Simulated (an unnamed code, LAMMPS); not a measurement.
# Amorphous Hg30S30 (60 atoms): a short ab initio trajectory

Wanted: a short trajectory of amorphous Hg30S30 (60 atoms) with its pair distributions.

Method: Kohn-Sham DFT, PBE, PAW (set soft_2, large core), plane waves, in the unnamed code.

**1. The structure**

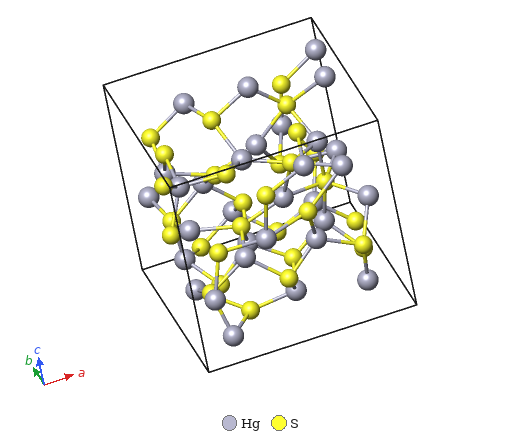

The starting structure, seen from a free direction (mercury light grey, sulfur yellow). Some periodic images of atoms are drawn too.

The cell holds 60 atoms: 30 Hg and 30 S. Cell: a = 11.639 Å, b = 11.639 Å, c = 11.639 Å, α = 90.0°, β = 90.0°, γ = 90.0°. 60 atoms (30 Hg, 30 S) placed at random at 7.35 g/cm³, melted at 2500 K for 10 ps at fixed volume with the Stillinger-Weber II-VI potential (Zhou et al., Phys. Rev. B 88, 085309 (2013)). Quenched from 2500 K to 300 K at 5 K/ps and fixed volume, held 5 ps, then minimised at fixed cell.

What the set-up can't give: The quench rate of 5 K/ps is orders of magnitude faster than experiment, which tends to freeze in extra defects. The starting topology of bonds comes from the classical model. The Brillouin zone is sampled at Γ only, in a cell whose shortest periodic width is 12 Å. No spin–orbit coupling is included, so levels derived from the heavy atoms are approximate.

**2. Single point at the start**

The forces at the start show how far the geometry lies from a minimum of this functional.

input.yaml reads:

```yaml
crystal:
  lattice:
    - [11.6394, 0.0, 0.0]
    - [0.0, 11.6394, 0.0]
    - [0.0, 0.0, 11.6394]
  atoms:
    - { symbol: Hg, position: [0.75485, 0.95446, 0.53228] }
    - { symbol: Hg, position: [0.95634, 0.35106, 0.41256] }
    - { symbol: Hg, position: [0.80859, 0.50247, 0.67578] }
    - { symbol: Hg, position: [0.92684, 0.61035, 0.92301] }
    [... 50 atom lines left out ...]
    - { symbol: S, position: [0.67327, 0.23136, 0.92514] }
    - { symbol: S, position: [0.6428, 0.35596, 0.70279] }
    - { symbol: S, position: [0.16863, 0.05617, 0.5543] }
    - { symbol: S, position: [0.47423, 0.78985, 0.30591] }
    - { symbol: S, position: [0.32359, 0.27865, 0.80094] }
    - { symbol: S, position: [0.74331, 0.6839, 0.79671] }
kpoints:
  mp_grid: { grid: [1, 1, 1] }
hamiltonian:
  xc: pbe
  pseudopotentials: { kind: paw, core: large }
scf:
  occupations: { method: gaussian, width: 0.025 }
output:
  forces: true
```

Command:

```
> dft run input.yaml --threads 4 --pin off --max-ram 8192MiB --backend cpu --events-out ev --progress --plain --runs-dir out
```

The job ended after 18 s (4 threads of Arm Neoverse V1, shared host; peak memory 1.7 GiB; 69 s of CPU time).

The program notes that potentials were chosen by core size.

Numbers from this run:

* free energy: -357316.8961 eV
* free energy per atom: -5955.2816 eV/atom
* SCF cycles: 16
* r.m.s. force component: 0.3648 eV/Å
* longest force: 1.311 eV/Å
* Fermi energy: 6.277 eV

The r.m.s. force component of 0.36 eV/Å sets the starting point.

Length of the force by element:

```tsv
element	coordination	atoms	mean length of the force (eV/Å)	spread	least	most
Hg	all	30	0.476	0.190	0.0796	0.999
S	all	30	0.661	0.314	0.186	1.31
```

**3. Dynamics started at 300 K**

A Nosé–Hoover thermostat steers the temperature while disturbing the dynamics little. The time step is 2.0 fs.

input.yaml: that of step 2 with these lines changed.

```diff
@@ -16 +16,8 @@
   forces: true
+md:
+  timestep: 2.0
+  n_steps: 142
+  ensemble: nvt_nose_hoover
+  temperature: 300
+  initial_velocities: maxwell_boltzmann
+  seed: 1364
```

It took 22 min on 4 threads; peak memory 1.8 GiB; 86 min of CPU time.

The program notes that it switched symmetry off.

Rows from the run:

```tsv
time (fs)	T (K)	potential (meV/atom)	conserved (meV/atom)
0.0	300	0.0	0.00
18.0	334	-4.3	0.01
38.0	572	-35.5	-0.10
56.0	577	-40.5	-0.20
76.0	539	-45.3	-0.05
94.0	385	-31.3	-0.04
114.0	509	-50.7	-0.06
132.0	569	-64.3	-0.21
152.0	490	-60.6	-0.17
170.0	446	-60.9	-0.07
190.0	450	-67.9	-0.10
208.0	451	-73.5	-0.08
228.0	484	-85.0	-0.17
246.0	553	-100.4	-0.20
266.0	460	-97.3	-0.10
284.0	426	-99.3	-0.13
```

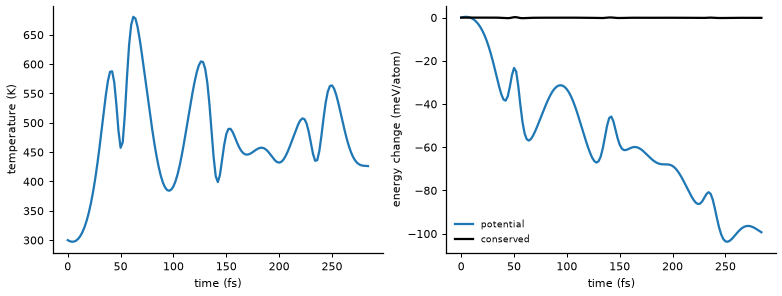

Temperature and energies against time.

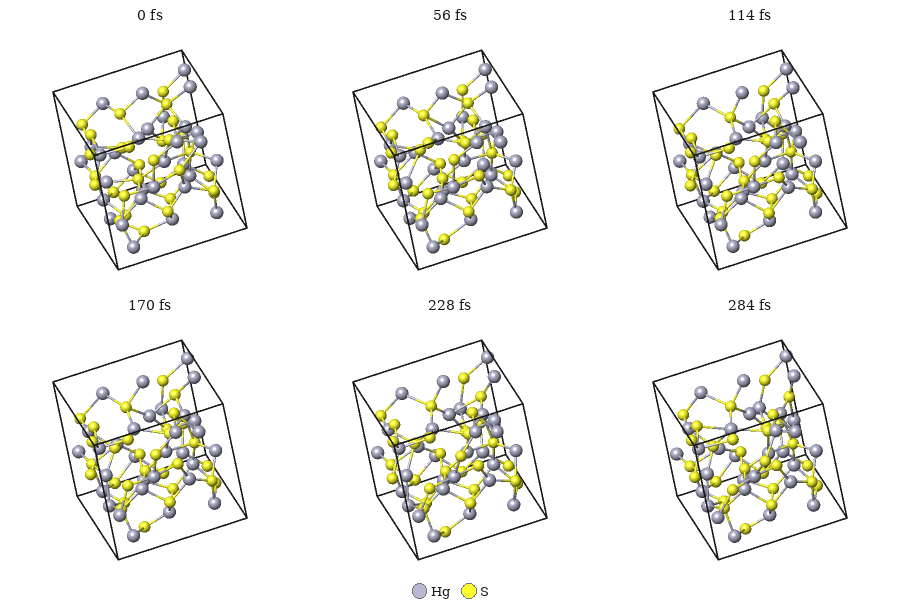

6 frames of the run. Bonds to atoms that aren't drawn are left out.

Mean square displacement from the first frame to the last: Hg 0.20 Å², S 0.49 Å².

Table of mean square displacement by time lag:

```tsv
time lag (fs)	Hg (Å²)	S (Å²)
2.0	1.9e-5	1.8e-4
18.0	0.00152	0.0138
30.0	0.00418	0.0346
48.0	0.0104	0.0697
66.0	0.0191	0.0972
76.0	0.0249	0.108
94.0	0.0367	0.120
112.0	0.0504	0.131
124.0	0.0605	0.141
142.0	0.0767	0.156
```

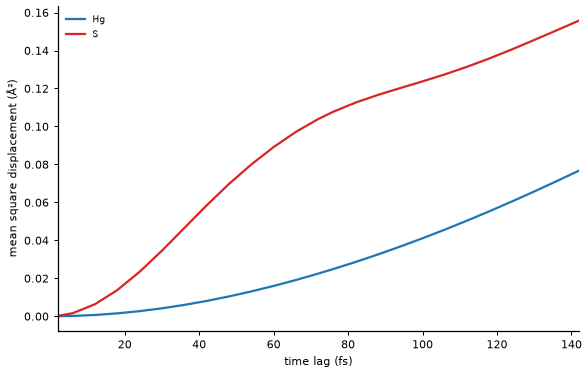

Mean square displacement against time lag.

Over the second half of 284 fs the temperature averages 467 K with swings of 37 K r.m.s. The conserved energy stays within 0.27 meV/atom. From first frame to last S has the largest mean square displacement, 0.49 Å² at the end; the farthest move is 2.08 Å. The mean temperature of 467 K lies well off the 300 K of the input, so the thermostat hasn't yet brought the run to equilibrium. The count of bonds goes from 110 in the first frame to 106 in the last, by one set of cutoffs: 12 pairs passed out of them and 8 came within. The run spans 0.28 ps, too short for its means to be equilibrium values.

**4. Local order late in the run**

The g(r) is a mean over the second half; what follows it is taken at the last frame.

Bonds before and after, by the cutoffs listed below:

```tsv
pair	bonds before	bonds after	mean before (Å)	mean after (Å)	spread before (Å)	spread after (Å)
Hg-S	110	105	2.654	2.617	0.140	0.187
```

Density 7.35 g/cm³, 26.28 Å³ an atom.

Mean of 13 frames. Pair distribution functions g(r), in bins of 0.2 Å:

```tsv
r (Å)	total	Hg-Hg	Hg-S	S-S
1.90	0.03	0.00	0.00	0.12
2.10	0.03	0.00	0.00	0.12
2.30	0.49	0.00	0.90	0.14
2.50	2.79	0.05	5.48	0.12
2.70	1.60	0.13	3.12	0.03
2.90	0.44	0.01	0.80	0.15
3.10	0.43	0.25	0.50	0.45
3.30	0.51	0.69	0.41	0.55
3.50	0.72	1.08	0.37	1.04
3.70	0.92	1.84	0.31	1.19
3.90	1.18	1.83	0.64	1.60
4.10	1.58	2.60	0.86	2.00
4.30	1.54	1.82	1.16	2.04
4.50	1.45	1.43	1.14	2.08
4.70	1.06	0.93	1.07	1.17
4.90	0.86	0.69	0.96	0.86
5.10	0.72	0.48	0.90	0.59
5.30	0.96	0.82	1.15	0.71
5.50	0.81	0.56	1.03	0.62
5.70	0.86	0.65	1.08	0.60
```

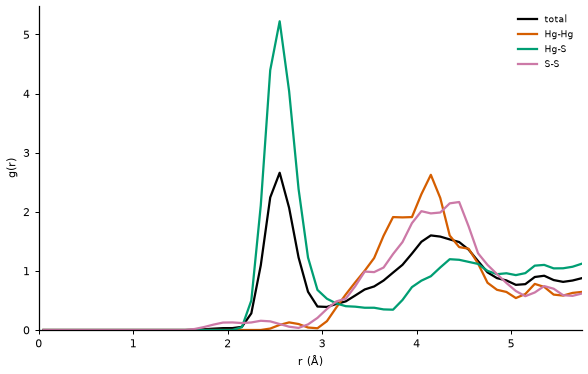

Pair distribution functions, lightly smoothed.

Bonds by pair of elements; cutoffs follow the first minimum of g(r), held within bounds set by covalent radii, and pairs that aren't listed don't count as bonded:

```tsv
pair A-B	cutoff (Å)	bonds	mean length (Å)	spread (Å)	shortest (Å)	B about A	A about B
Hg-S	3.15	105	2.62	0.187	2.32	3.5	3.5
S-S	2.37	1	2.11	0	2.11	0.067	0.067
```

How many atoms have how many bonded neighbours:

```tsv
element	mean	1	2	3	4	5
Hg	3.5	1	2	10	15	2
S	3.57	0	2	10	17	1
```

Bond angles (no mean is given where the spread exceeds 20°):

```tsv
angle	count	mean (°)	spread (°)
S-Hg-S	142	-	-
Hg-S-Hg	139	107	17.7
Hg-S-S	5	122	11
```

Bond length by coordination (bonds to H left out):

```tsv
element	coordination	atoms	mean bond length (Å)
Hg	1	1	2.41
Hg	2	2	2.50
Hg	3	10	2.56
Hg	4	15	2.62
Hg	5	2	2.79
S	2	2	2.70
S	3	10	2.50
S	4	17	2.64
S	5	1	2.73
```

Rings of the network by King's shortest-path rule, up to 12 atoms, one path for each pair of neighbours; H, halogens, alkali and alkaline-earth atoms are left out, and the last column divides by all other atoms, bonded or not:

```tsv
ring size (atoms)	rings	per network atom
4	7	0.117
5	1	0.017
6	41	0.683
7	3	0.05
8	33	0.55
10	8	0.133
```

By these cutoffs 50 % of Hg atoms have 4 and 57 % of S atoms have 4 bonded neighbours. Rings of 6 atoms are the most common (44 % of those counted); sizes run from 4 to 10.

**5. Single point at the last frame**

The last frame is solved once more, with the analyses that the dynamics left out.

input.yaml reads:

```yaml
crystal:
  lattice:
    - [11.6394, 0.0, 0.0]
    - [0.0, 11.6394, 0.0]
    - [0.0, 0.0, 11.6394]
  atoms:
    - { symbol: Hg, position: [0.72298, 0.95253, 0.53549] }
    - { symbol: Hg, position: [0.94516, 0.32808, 0.42579] }
    - { symbol: Hg, position: [0.7796, 0.50865, 0.71155] }
    - { symbol: Hg, position: [0.9569, 0.61721, 0.91631] }
    [... 50 atom lines left out ...]
    - { symbol: S, position: [0.66664, 0.22557, 0.90048] }
    - { symbol: S, position: [0.6326, 0.36781, 0.69261] }
    - { symbol: S, position: [0.21189, 0.99934, 0.53389] }
    - { symbol: S, position: [0.48874, 0.79765, 0.32143] }
    - { symbol: S, position: [0.34687, 0.27568, 0.77242] }
    - { symbol: S, position: [0.9027, 0.68284, 0.71657] }
kpoints:
  mp_grid: { grid: [1, 1, 1] }
hamiltonian:
  xc: pbe
  pseudopotentials: { kind: paw, core: large }
scf:
  occupations: { method: gaussian, width: 0.025 }
output:
  forces: true
  stress: true
  populations: true
  dos:
    method: { smearing: { sigma: 0.1 } }
    de: 0.1
    projected: { site_lists: { Hg: [Hg], S: [S] } }
  eigenvalues: true
  write_density: true
  write_potential: true
  volumetric_format: npy
```

Run time: 25 s. Hardware: 4 threads; peak memory 1.7 GiB.

Read from the output:

| Property | Result |
| --- | --- |
| free energy | -357322.8558 eV |
| free energy per atom | -5955.3809 eV/atom |
| SCF cycles | 12 |
| pressure | 1.777 GPa |
| r.m.s. force component | 0.4678 eV/Å |
| longest force | 2.327 eV/Å |
| Fermi energy | 6.622 eV |
| gap (highest filled to lowest empty level) | 0.6121 eV |
| spilling of the projection | 0.01064 |

Neighbours are counted within 3.15 Å (Hg-S), 2.37 Å (S-S), the cutoffs taken from the dynamics.

Length of the force by element and coordination:

```tsv
element	coordination	atoms	mean length of the force (eV/Å)	spread	least	most
Hg	all	30	0.622	0.355	0.280	1.83
Hg	1	1	1.32	0	1.32	1.32
Hg	2	2	0.600	0.0585	0.542	0.659
Hg	3	10	0.604	0.442	0.280	1.83
Hg	4	15	0.605	0.292	0.306	1.19
Hg	5	2	0.513	0.0876	0.425	0.601
S	all	30	0.745	0.495	0.0598	2.33
S	2	2	2.15	0.174	1.98	2.33
S	3	10	0.716	0.333	0.268	1.32
S	4	17	0.627	0.315	0.0598	1.30
S	5	1	0.223	0	0.223	0.223
```

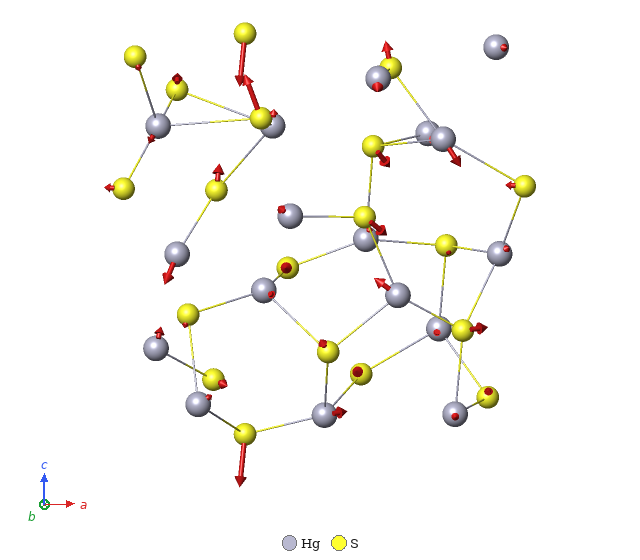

Forces as arrows; the longest in the cell is 2.33 eV/Å. Drawn is a slice 7 Å thick, seen along the normal of the ac plane. Bonds to atoms that aren't drawn are left out.

Löwdin charges by element and coordination (they lack the spilled electrons, 0.096 e an atom on average):

```tsv
element	coordination	atoms	mean charge (e)	spread	least	most
Hg	all	30	0.994	0.101	0.601	1.11
Hg	1	1	0.601	0	0.601	0.601
Hg	2	2	0.867	0.0266	0.841	0.894
Hg	3	10	0.971	0.0628	0.848	1.06
Hg	4	15	1.05	0.0399	0.972	1.11
Hg	5	2	1.03	0.0275	1.01	1.06
S	all	30	-0.802	0.161	-0.992	-0.380
S	2	2	-0.451	1.0e-4	-0.451	-0.451
S	3	10	-0.769	0.14	-0.890	-0.380
S	4	17	-0.855	0.123	-0.992	-0.405
S	5	1	-0.934	0	-0.934	-0.934
```

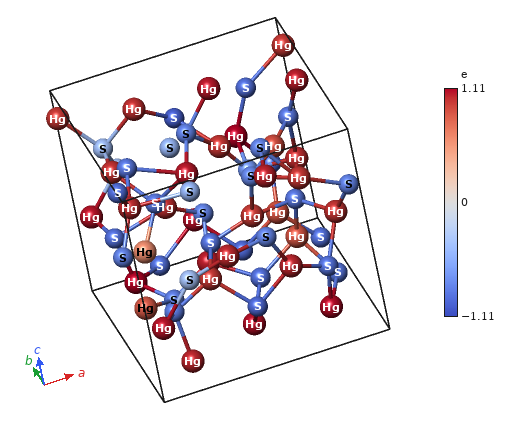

Atoms coloured by Löwdin charge. Bonds to atoms that aren't drawn are left out. Some periodic images of atoms are drawn too.

Density of states as counts of states in windows of 1 eV (from the Fermi level), total and the larger projections:

```tsv
from (eV)	to (eV)	total	Hg d	S p	Hg s	S s
-14	-13	19.9	1.3	0.3	2.2	16.2
-13	-12	32.6	2.4	0.4	1.8	27.9
-12	-11	4.6	0.3	0.2	0.1	3.9
-11	-9	0.0	0.0	0.0	0.0	0.0
-9	-8	4.7	3.2	1.2	0.2	0.1
-8	-7	100.6	85.0	12.4	2.2	0.8
-7	-6	192.6	180.7	7.1	2.3	2.1
-6	-5	17.2	6.4	5.3	4.7	0.7
-5	-4	34.5	6.5	15.2	10.7	1.7
-4	-3	27.4	3.1	18.8	3.9	1.0
-3	-2	38.2	3.5	31.3	1.5	0.5
-2	-1	44.5	3.9	37.4	1.3	0.4
-1	0	20.2	1.5	16.5	1.2	0.3
0	1	9.5	0.3	5.2	2.8	0.4
1	2	25.8	0.6	10.4	10.4	0.9
2	3	27.0	0.4	9.7	9.4	0.5
3	4	19.5	0.1	2.2	1.8	0.1
4	5	27.9	0.1	1.5	0.9	0.1
```

Between -16 and -14 eV lie 3 more states.

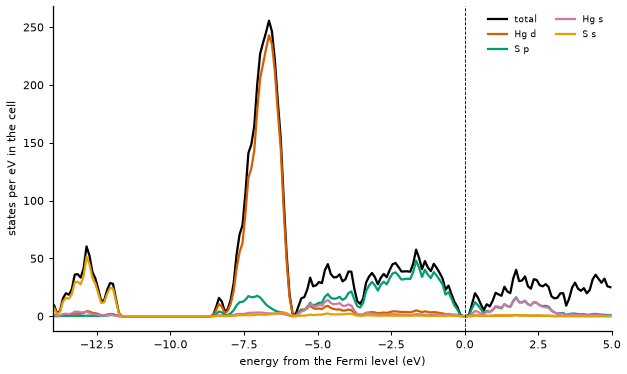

Total and projected density of states, with the broadening of the input.

The levels nearest the highest filled one (over half full), pooled over k-points and spins:

```tsv
level less the highest filled one (eV)	occupation
-0.470	2
-0.415	2
-0.283	2
-0.236	2
-0.163	2
0	2
0.612	0
0.681	0
0.815	0
1.07	0
1.28	0
1.38	0
```

Mean Löwdin charges: Hg +0.99, S -0.80 e (they miss 1.1 % of the electrons, so they add up to more than the cell's charge). The largest share in the top eV of filled states is S p (86 % of the projected weight), and in the lowest eV of empty states S p (54 % of the projected weight).

**6. Results**

| Property | Result |
| --- | --- |
| mean temperature, second half | 467.2 K |
| temperature swing, second half | 36.91 K |
| slope of the conserved energy against time, by least squares | -0.3656 meV/atom/ps |
| free energy per atom | -5955.3809 eV/atom |
| pressure | 1.777 GPa |
| r.m.s. force component | 0.4678 eV/Å |
| gap (highest filled to lowest empty level) | 0.6121 eV |
| wall time of the 3 DFT runs | 23 min |

**Reading.** Over the second half of 284 fs the temperature averages 467 K with swings of 37 K r.m.s. The conserved energy stays within 0.27 meV/atom. The mean temperature of 467 K lies well off the 300 K of the input, so the thermostat hasn't yet brought the run to equilibrium. The count of bonds goes from 110 in the first frame to 106 in the last, by one set of cutoffs: 12 pairs passed out of them and 8 came within. The run spans 0.28 ps, too short for its means to be equilibrium values. Counting bonds as in the table, 50 % of Hg atoms have 4 and 57 % of S atoms have 4 bonded neighbours. Between filled and empty levels lie 0.612 eV (at Γ alone); a semilocal functional tends to put such gaps too low. In a disordered cell it changes from sample to sample, and tail or defect levels can set it.

What to keep in mind: The network of bonds at the start is that of the classical potential that made the cell; in DFT 12 of its 110 bonded pairs passed out of the cutoffs and 8 came within them. The pressure of 1.8 GPa is that of one thermal frame at a volume set beforehand, without the kinetic term.

[Logs are printed without paths, hosts, clocks, repeated set-up lines and the standing remarks that a program may print on its own settings, such as how far it seeks lower states.]

[Hosts, paths, dates, database ids (printed as entryN), source tags and the programs' standing remarks are cut or masked in the printed files.]
